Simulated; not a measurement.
# Run report: Pt, geometry relaxation

Pt (Fm-3m, 8 atoms in the cell), computed with DFT r2SCAN, scalar-relativistic, plane waves, PAW, no spin polarisation.

The structure derives from an entry of the Crystallography Open Database. It belongs to a series of runs on one base structure; here: 0 of 8 Pt sites taken by Ni, cell and atoms relaxed. Figures and captions count atoms from 1; the log counts them from 0 in places.

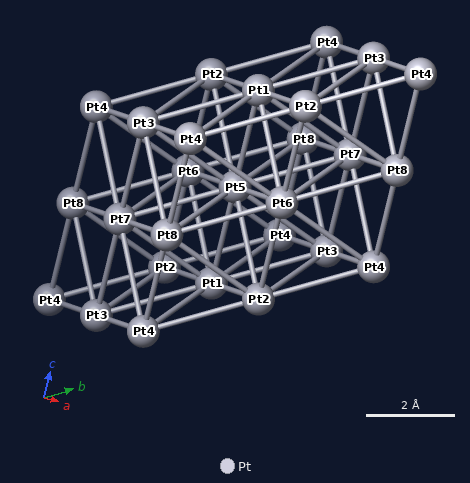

Figure 1. The structure as given in the input (ball-and-stick view of the cell of the calculation, seen slightly off an axis; atoms are numbered from 1 in the order of the input). An atom can appear more than once, as a periodic image. Near neighbours in the periodic cell (some may lie outside the picture): Pt has 12 Pt at 2.79 Å.

Input file
```yaml
crystal:
  lattice:
    - [0.0, 3.9402207626, -3.9402207626]
    - [-3.9402207626, 0.0, -3.9402207626]
    - [-3.9402207626, 3.9402207626, 0.0]
  atoms:
    - { symbol: Pt, position: [0.5, 0.5, 0.0] }
    - { symbol: Pt, position: [0.0, 0.5, 0.0] }
    - { symbol: Pt, position: [0.5, 0.0, 0.0] }
    - { symbol: Pt, position: [0.0, 0.0, 0.0] }
    - { symbol: Pt, position: [0.5, 0.5, 0.5] }
    - { symbol: Pt, position: [0.0, 0.5, 0.5] }
    - { symbol: Pt, position: [0.5, 0.0, 0.5] }
    - { symbol: Pt, position: [0.0, 0.0, 0.5] }
basis:
  ecutwfc: 500
kpoints:
  mp_grid: { grid: [8, 8, 8] }
hamiltonian:
  xc: r2scan
scf:
  occupations: { method: gaussian, width: 0.1 }
output:
  forces: true
  stress: true
  eigenvalues: true
relax:
  adjacent_minimum: "off"
  f_tol: 0.015
  max_steps: 60
  cell: { stress_tol: 0.15 }
```

Run on 1 thread of Arm Neoverse V1, 24 GiB of memory available, shared host.

Launched with:
```bash
dft run input.yaml --threads 1 --pin off --max-ram 2560MiB --backend cpu --events-out ev --progress --plain --runs-dir out
```

Log
```
Engine: dft, aarch64-unknown-linux-gnu
Pseudopotentials: kind: paw
Pseudopotential: Pt, paw, valence charge 18, recommended cutoff 500 eV (meta_gga), Pt.paw
Functional definition: r2SCAN
  parameter k0 = 0.174
  parameter k1 = 0.065
  parameter a1 = 4.9479
  exchange = r2scan_x(k0 = k0, k1 = k1, a1 = a1)
  correlation = r2scan_c
Crystal: 8 atoms, lattice volume = 122.347 Å³
Basis set: ecut = 500 eV, 3119 PW (Γ), exchange–correlation on 180×180×180 points (64 copies of the dense FFT grid, shifted against one another)
Bands: 87, of which v1, the nominal top of the filled ones, is band 72 counted from 1 (71 counted from 0)
Symmetry: 384 space group operations
Space group: Fm-3m (ITA 225), of the structure as read, at distance tolerance 5.0e-5 Å
k-points: 29 of 512
Non-local potential: Pt, projectors of the file, l = 0: 3, l = 1: 2, l = 2: 2, l = 3: 1
PAW form: soft (Blöchl's): semilocal exchange-correlation on the pseudo side does not see the compensation charge
PAW frozen core: Pt, regenerated for the run's functional (the file was generated under x = pbe(κ = 0.804, μ = 0.2195149727645171), c = pbe(β = 0.06672455060314922))
PAW one-centre angular grid: Pt, 590 points (default); XC on 160 Gauss nodes
Initial density: superposition of atomic densities (neutral atoms: chi_scale 0, normalization atom), corrected by the library's trained network
Initial wavefunctions: pseudopotential atomic-orbital guess
Functional: x = r2scan, c = r2scan; τ floored in thin density (d = 2e-4 eV/Å³)
SCF iter   1: F=—  HF=-100294.272396 eV  |F-HF|=—  |Δ(HF+E_count)|=         —  Δρ=1.32e-2  dr2=1.59e-1  dr2_τ=8.96e-2  ethr=1.77e-3  ⟨swp⟩=5.4  Hψ=8595  notcnv=0  defer=44
preconditioner: auto → Kerker (q_TF=auto, 2.803 Å⁻¹)  [metal: Δε(μ)=0.013 eV  Ē_g=9.184 eV  σ=0.100 eV  W_gap=0.07  n_scr=58 (ndim 8)  ℏωp=30.0 eV  f_vac=0.000  D(μ)=18.03/eV (n_scr^D=282)]
SCF iter   2: F=—  HF=-100294.311074 eV  |F-HF|=—  |Δ(HF+E_count)|=   3.87e-2  Δρ=6.36e-3  dr2=2.98e-2  dr2_τ=4.88e-3  ethr=1.10e-4  ⟨swp⟩=2.0  Hψ=3911  notcnv=0  defer=90
SCF iter   3: F=—  HF=-100294.313949 eV  |F-HF|=—  |Δ(HF+E_count)|=   2.88e-3  Δρ=1.68e-3  dr2=2.00e-3  dr2_τ=9.25e-5  ethr=2.07e-5  ⟨swp⟩=2.0  Hψ=3390  notcnv=0  defer=90
SCF iter   4: F=—  HF=-100294.314976 eV  |F-HF|=—  |Δ(HF+E_count)|=   1.03e-3  Δρ=3.84e-4  dr2=1.17e-4  dr2_τ=1.01e-5  ethr=1.39e-6  ⟨swp⟩=2.0  Hψ=3457  notcnv=0  defer=90
SCF iter   5: F=—  HF=-100294.315046 eV  |F-HF|=—  |Δ(HF+E_count)|=   7.00e-5  Δρ=1.15e-4  dr2=1.41e-5  dr2_τ=7.99e-7  ethr=8.15e-8  ⟨swp⟩=2.5  Hψ=4347  notcnv=0  defer=90
SCF iter   6: F=—  HF=-100294.315347 eV  |F-HF|=—  |Δ(HF+E_count)|=   3.01e-4  Δρ=2.30e-5  dr2=5.01e-7  dr2_τ=9.45e-8  ethr=9.82e-9  ⟨swp⟩=2.0  Hψ=3466  notcnv=0  defer=90
SCF iter   7: F=-100294.315347 eV  HF=-100294.315347 eV  |F-HF|=6.23e-9  |Δ(HF+E_count)|=   2.48e-7  Δρ=7.91e-6  dr2=6.48e-8  dr2_τ=2.24e-9  ethr=6.94e-11  ⟨swp⟩=8.6  Hψ=9608  notcnv=0
SCF 1 converged in 7 iterations: F = -100294.315347 eV  dr2 = 6.48e-8
  greatest PAW one-centre occupation: 1.000 electrons in one spin orbital (limit 2), on the Pt atom at site 7 (counted from 0), in its partial waves of l = 0
relax step   1: F+E_penalty+E_count = -100294.31534714 eV  Δ(F+E_penalty+E_count) = +0.000e0 eV  max|allowed force component| = 7.195e-29 eV/Å  Δτ_max = 0.0000 Å  P = -0.119 GPa  Ω = 122.347 Å³  (7 SCF iters, dr2 threshold 1.00e-7 eV, accepted)
Initial density: handed on by an earlier stage of this run
Initial wavefunctions: pseudopotential atomic-orbital guess (no wavefunctions were taken with the density)
iter 1 solved again at ethr=2.36e-8 eV; its pass at ethr=3.10e-3 eV (dr2=3.39e-5 eV) is discarded
SCF iter   1: F=—  HF=-100294.315080 eV  |F-HF|=—  |Δ(HF+E_count)|=         —  Δρ=8.02e-6  dr2=6.71e-8  dr2_τ=2.57e-9  ethr=2.36e-8  ⟨swp⟩=4.7  Hψ=16607  notcnv=0
preconditioner: auto → Kerker (q_TF=auto, 2.803 Å⁻¹)  [metal: Δε(μ)=0.018 eV  Ē_g=9.142 eV  σ=0.100 eV  W_gap=0.10  n_scr=58 (ndim 8)  ℏωp=30.0 eV  f_vac=0.000  D(μ)=17.72/eV (n_scr^D=282)]
SCF iter   2: F=—  HF=-100294.315347 eV  |F-HF|=—  |Δ(HF+E_count)|=   2.67e-4  Δρ=4.69e-6  dr2=2.04e-8  dr2_τ=1.24e-9  ethr=4.66e-11  ⟨swp⟩=2.0  Hψ=3650  notcnv=0
SCF iter   3: F=—  HF=-100294.315347 eV  |F-HF|=—  |Δ(HF+E_count)|=   1.72e-8  Δρ=1.60e-6  dr2=2.32e-9  dr2_τ=1.51e-10  ethr=1.42e-11  ⟨swp⟩=2.0  Hψ=3663  notcnv=0
SCF iter   4: F=-100294.315347 eV  HF=-100294.315347 eV  |F-HF|=0.00e0  |Δ(HF+E_count)|=   3.29e-9  Δρ=2.82e-7  dr2=1.08e-10  dr2_τ=9.70e-12  ethr=1.00e-12  ⟨swp⟩=5.2  Hψ=8743  notcnv=0
SCF 2 converged in 4 iterations: F = -100294.315347 eV  dr2 = 1.08e-10
relax step   2: F+E_penalty+E_count = -100294.31534716 eV  Δ(F+E_penalty+E_count) = -2.164e-8 eV  max|allowed force component| = 5.589e-29 eV/Å  Δτ_max = 0.0000 Å  P = -0.119 GPa  Ω = 122.347 Å³  stress off target by 1.19e-1 GPa  SCF on the basis re-selected at this cell (its energy is not comparable with the rows above)  (4 SCF iters)
```

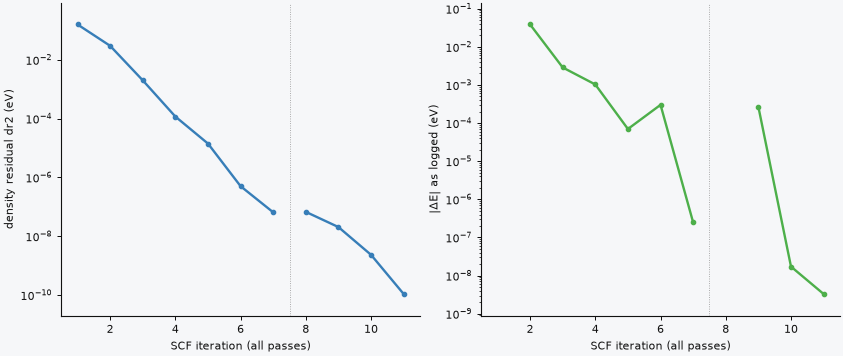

Figure 2. Convergence of the self-consistent field: density residual dr2 and size of the energy change against the SCF iteration. The dotted lines part the SCF passes of the relaxation: geometry steps, rejected trials and re-solves on a re-selected basis. The passes take 7 and 4 iterations.

```
basis re-selected at this cell: Δ(F+E_penalty+E_count) = -2.164e-8 eV, ΔP = +0.000 GPa vs the last step (what re-selecting the basis moved, of the pressure what is left beyond the Pulay correction that the steps carried, after the strain that the cell walked since its last selection, with what the two solves' SCF thresholds leave and, on support functions, any second-order correction that the steps lacked; it is no measure of the basis error at this ecutwfc). This SCF's stress stands 1.19e-1 GPa from its target on what of the cell is left free (relax.cell.stress_tol is 1.50e-1 GPa) and its largest allowed force component is 5.59e-29 eV/Å (relax.f_tol is 1.50e-2 eV/Å): within both
SCF converged after 4 iterations
Free energy (F): -100294.315347 eV
Harris-Foulkes:  -100294.315347 eV  (|F-HF|=0.00e0)
Internal energy: -100294.226759 eV  (E = F + TS)
E sigma→0 (E₀):  -100294.271053 eV
Entropy (-TS):   -0.088588 eV (-11.073 meV/atom)
Fermi energy:    22.670220 eV
--- Per-component energies (eV) ---
  E_band       = -1230.002372
  E_kinetic    = 5102.646980
  E_local      = -11871.916194  (includes V_loc(G=0)·N_el)
  E_nonlocal   = 1615.946010
  E_hartree    = 4416.460469
  E_xc         = -2001.555686
  E_vxc        = -2701.156052  (∫ρ·V_xc dr)
  E_paw        = -75838.823200  (= ΣΔE_a)
  E_vpaw       = -2380.991150  (= ΣTr[D̂ρ^β])
  E_aug_tail   = 0.001214  (compensation charges beyond the density's cutoff)
  E_vtau       = 172.547008  (kinetic-family band-sum trace: ∫τ·v_τ [+ j·A + Jᵃ·Aᵃ] dr)
  E_ewald      = -21715.134396
  E_core_change = -1.851956  (= ΣΔE_core)
  E_smearing   = -0.088588  (= −TS)
  E_closure    = -0.000000  (closes the sum)
  Σ components = -100294.315347   (vs F -100294.315347, Δ=0.00e0)
--- Forces (eV/Å), atoms counted from 1 ---
  atom   1  Pt    -0.00000000     0.00000000     0.00000000
  atom   2  Pt    -0.00000000    -0.00000000     0.00000000
  atom   3  Pt    -0.00000000    -0.00000000    -0.00000000
  atom   4  Pt    -0.00000000    -0.00000000    -0.00000000
  atom   5  Pt    -0.00000000     0.00000000    -0.00000000
  atom   6  Pt    -0.00000000    -0.00000000    -0.00000000
  atom   7  Pt    -0.00000000    -0.00000000    -0.00000000
  atom   8  Pt    -0.00000000    -0.00000000    -0.00000000
  max |Σ_I F_I| component: 5.14e-28 eV/Å
--- Stress (GPa, compression-positive) ---
       -0.118828       0.000000       0.000000
       -0.000000      -0.118828      -0.000000
       -0.000000      -0.000000      -0.118828
  P = ⅓ Tr σ = -0.1188 GPa (-1.188 kbar)
--- Band table (eV; the first three rows and the last of 29) ---
  k-point 0: bands = ["-77.8154", "-77.7800", "-77.7800", "-77.7800", "-77.7800", "-77.7683", "-77.7683", "-77.7683", "-31.6809", "-31.6809", "-31.6809", "-31.6809", "-31.6560", "-31.6560", "-31.6560", "-31.3796", "-31.3796", "-31.3796", "-31.3796", "-31.3796", "-31.3796", "-31.2674", "-31.2674", "-31.2674", "-31.2674", "-31.2674", "-31.2674", "-31.2674", "-31.2674", "-31.1967", "-31.1967", "-31.1967", "12.3847", "15.2761", "15.2761", "15.2761", "15.2761", "15.5563", "15.5563", "15.5563", "15.9804", "15.9804", "15.9804", "18.7638", "18.7638", "18.7638", "18.7638", "18.7638", "18.7638", "18.7638", "18.7638", "18.8604", "18.8604", "18.8604", "20.9744", "20.9744", "22.4778", "22.4778", "22.4778", "22.4778", "22.6319", "22.6319", "22.6319", "22.7160", "22.7160", "22.7160", "22.7160", "22.7160", "22.7160", "22.7160", "22.7160", "23.2041", "23.2041", "23.2041", "23.2041", "23.2041", "23.2041", "24.6906", "24.6906", "24.6906", "28.7689", "28.7689", "28.7689", "28.7689", "31.9185", "31.9185", "31.9185"]
  k-point 1: bands = ["-77.8140", "-77.7813", "-77.7795", "-77.7795", "-77.7795", "-77.7687", "-77.7687", "-77.7687", "-31.6731", "-31.6731", "-31.6731", "-31.6629", "-31.6469", "-31.6469", "-31.6469", "-31.3858", "-31.3858", "-31.3858", "-31.3754", "-31.3754", "-31.3754", "-31.2789", "-31.2789", "-31.2789", "-31.2717", "-31.2717", "-31.2717", "-31.2647", "-31.2647", "-31.2156", "-31.1994", "-31.1994", "12.5472", "15.2794", "15.4053", "15.4053", "15.4053", "15.6547", "15.6547", "15.6547", "16.0718", "16.0718", "16.0718", "18.6642", "18.6642", "18.6642", "18.7901", "18.8070", "18.8070", "18.8778", "18.8778", "18.8778", "18.9243", "18.9243", "20.9400", "20.9400", "21.3590", "21.3590", "21.3590", "21.7329", "22.4410", "22.4410", "22.4410", "22.4813", "22.4813", "22.4813", "22.5676", "22.5676", "22.7253", "22.7253", "22.7253", "23.1121", "23.1121", "23.1121", "23.7904", "23.7904", "23.7904", "25.1772", "25.1772", "25.1772", "28.8507", "28.8507", "28.8507", "29.7555", "32.0274", "32.0274", "32.0274"]
  k-point 2: bands = ["-77.8102", "-77.7852", "-77.7783", "-77.7783", "-77.7783", "-77.7700", "-77.7700", "-77.7700", "-31.6518", "-31.6518", "-31.6518", "-31.6236", "-31.6236", "-31.6236", "-31.6115", "-31.4004", "-31.4004", "-31.4004", "-31.3633", "-31.3633", "-31.3633", "-31.3105", "-31.3105", "-31.3105", "-31.2840", "-31.2840", "-31.2840", "-31.2691", "-31.2571", "-31.2571", "-31.2071", "-31.2071", "13.0148", "15.2448", "15.7586", "15.7586", "15.7586", "15.9085", "15.9085", "15.9085", "16.3641", "16.3641", "16.3641", "18.4080", "18.4080", "18.4080", "18.6188", "18.9267", "18.9267", "19.0831", "19.0831", "19.2133", "19.2133", "19.2133", "20.1913", "20.1913", "20.1913", "20.3287", "20.8774", "20.8774", "21.1654", "21.1654", "21.1654", "21.9710", "21.9710", "21.9710", "22.1730", "22.1730", "22.7525", "22.7525", "22.7525", "22.9907", "22.9907", "22.9907", "24.8094", "24.8094", "24.8094", "25.7117", "25.7117", "25.7117", "29.1329", "29.1329", "29.1329", "31.8918", "31.9694", "31.9694", "31.9694"]
  k-point 28: bands = ["-77.7883", "-77.7883", "-77.7883", "-77.7883", "-77.7717", "-77.7717", "-77.7717", "-77.7717", "-31.5472", "-31.5472", "-31.5472", "-31.5472", "-31.4855", "-31.4855", "-31.4855", "-31.4855", "-31.4846", "-31.4846", "-31.4846", "-31.4846", "-31.3289", "-31.3289", "-31.3289", "-31.3289", "-31.3226", "-31.3226", "-31.3226", "-31.3226", "-31.2635", "-31.2635", "-31.2635", "-31.2635", "15.7987", "15.7987", "15.7987", "15.7987", "17.3644", "17.3644", "17.3644", "17.3644", "17.5261", "17.5261", "17.5261", "17.5261", "17.7280", "17.7280", "17.7280", "17.7280", "18.1325", "18.1325", "18.1325", "18.1325", "18.8262", "18.8262", "18.8262", "18.8262", "20.5544", "20.5544", "20.5544", "20.5544", "20.5967", "20.5967", "20.5967", "20.5967", "20.6801", "20.6801", "20.6801", "20.6801", "22.2411", "22.2411", "22.2411", "22.2411", "22.7059", "22.7059", "22.7059", "22.7059", "27.0260", "27.0260", "27.0260", "27.0260", "32.6122", "32.6122", "32.6122", "32.6122", "32.9894", "32.9894", "32.9894"]
--- Relaxed structure (1 steps of the walk, 1 accepted, 1 SCFs on fresh bases) ---
  F+E_penalty+E_count = -100294.31534716 eV   max|allowed force component| = 5.589e-29 eV/Å   (the final SCF, on the basis selected at the relaxed cell)
  cell:  # Å, volume = 122.3465 Å³
    - [0.0, 3.9402207626, -3.9402207626]
    - [-3.9402207626, 0.0, -3.9402207626]
    - [-3.9402207626, 3.9402207626, 0.0]
  atoms:
    - { symbol: Pt, position: [0.5, 0.5, 0.0] }
    - { symbol: Pt, position: [0.0, 0.5, 0.0] }
    - { symbol: Pt, position: [0.5, 0.0, 0.0] }
    - { symbol: Pt, position: [0.0, -0.0, 0.0] }
    - { symbol: Pt, position: [0.5, 0.5, 0.5] }
    - { symbol: Pt, position: [0.0, 0.5, 0.5] }
    - { symbol: Pt, position: [0.5, 0.0, 0.5] }
    - { symbol: Pt, position: [0.0, 0.0, 0.5] }
```

Trajectory as extended XYZ (Å, eV, eV/Å), 2 frames, from step=1 to step=2
```
8
Lattice="0.0000 3.9402 -3.9402 -3.9402 0.0000 -3.9402 -3.9402 3.9402 0.0000" Properties=species:S:1:pos:R:3:forces:R:3 step=1 energy=-100294.31535 pressure_GPa=-0.12
Pt   -1.9701    1.9701   -3.9402    0.0000   0.0000   0.0000
Pt   -1.9701    0.0000   -1.9701    0.0000   0.0000   0.0000
Pt    0.0000    1.9701   -1.9701    0.0000   0.0000   0.0000
Pt    0.0000    0.0000    0.0000    0.0000   0.0000   0.0000
Pt   -3.9402    3.9402   -3.9402    0.0000   0.0000   0.0000
Pt   -3.9402    1.9701   -1.9701    0.0000   0.0000   0.0000
Pt   -1.9701    3.9402   -1.9701    0.0000   0.0000   0.0000
Pt   -1.9701    1.9701    0.0000    0.0000   0.0000   0.0000
8
Lattice="0.0000 3.9402 -3.9402 -3.9402 0.0000 -3.9402 -3.9402 3.9402 0.0000" Properties=species:S:1:pos:R:3:forces:R:3 step=2 energy=-100294.31535 pressure_GPa=-0.12
Pt   -1.9701    1.9701   -3.9402    0.0000   0.0000   0.0000
Pt   -1.9701    0.0000   -1.9701    0.0000   0.0000   0.0000
Pt    0.0000    1.9701   -1.9701    0.0000   0.0000   0.0000
Pt    0.0000    0.0000    0.0000    0.0000   0.0000   0.0000
Pt   -3.9402    3.9402   -3.9402    0.0000   0.0000   0.0000
Pt   -3.9402    1.9701   -1.9701    0.0000   0.0000   0.0000
Pt   -1.9701    3.9402   -1.9701    0.0000   0.0000   0.0000
Pt   -1.9701    1.9701    0.0000    0.0000   0.0000   0.0000
```

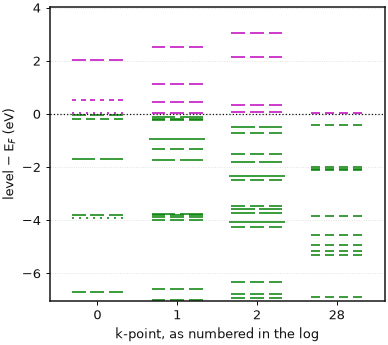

Figure 3. Kohn–Sham levels near the Fermi level (dotted) at the few k-points that the log prints; levels within 0.02 eV of each other stand side by side. The system is metallic on the full mesh.

Results in brief

| quantity | value |
| --- | --- |
| outcome | converged |
| space group (tolerance 0.01 Å) | Fm-3m (225) |
| electrons treated | 144 |
| free energy | −100294.3153 eV |
| Fermi energy | 22.670 eV |
| gap on the k-point mesh | none (metallic) |
| pressure | −0.12 GPa |
| final volume | 122.35 Å³ |
| largest force (length of the vector) at the end | under 0.001 eV/Å |
| final cell | a = 5.572 Å, b = 5.572 Å, c = 5.572 Å, α = 60.00°, β = 60.00°, γ = 60.00° |
| wall time | 78 s |
| peak memory | 0.91 GiB |

Spin–orbit coupling is left out, which matters for Pt.
